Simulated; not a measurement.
# Locating the muon in CdF2

Positive muons stop in CdF2. The zero-field polarisation below is simulated for a site relaxed by PBE, from the dipoles of the nearest spin-1/2 nuclei alone.

Zero field, powder, muon with the nuclei of the cluster table alone, static positions. The muon polarisation, P(t) by time:

```csv
time (μs),"muon polarisation, P(t)"
0,1
1,0.156
2,0.677
3,0.414
4,0.246
5,0.898
6,0.136
7,0.914
8,0.231
9,0.438
10,0.651
11,0.165
12,0.997
13,0.151
14,0.701
15,0.390
```

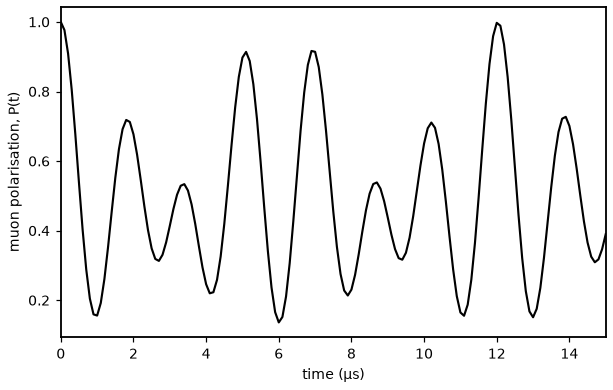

Muon polarisation, P(t) against time.

**Question.** Which nuclei are coupled to the muon, and how far away are they?

The cluster is ¹⁹F at 1.14 Å and ¹⁹F at 1.14 Å. The muon's nearest atoms: F 1.14 Å, F 1.14 Å, Cd 2.17 Å, Cd 2.17 Å. Other geometries may fit nearly as well.

Measured cost: 34 s on 2 threads of Arm Neoverse V2, shared host (relaxation of atoms and fields at the nuclei, PBE, Cd8HF16, 25 atoms, charge +1, k-mesh 2×2×2, cutoff 420 eV).

[Logs are printed without paths, hosts, clocks, repeated set-up lines and the standing remarks that a program may print on its own settings, such as how far it seeks lower states.]

[Hosts, paths, dates, database ids (printed as entryN), source tags and the programs' standing remarks are cut or masked in the printed files.]
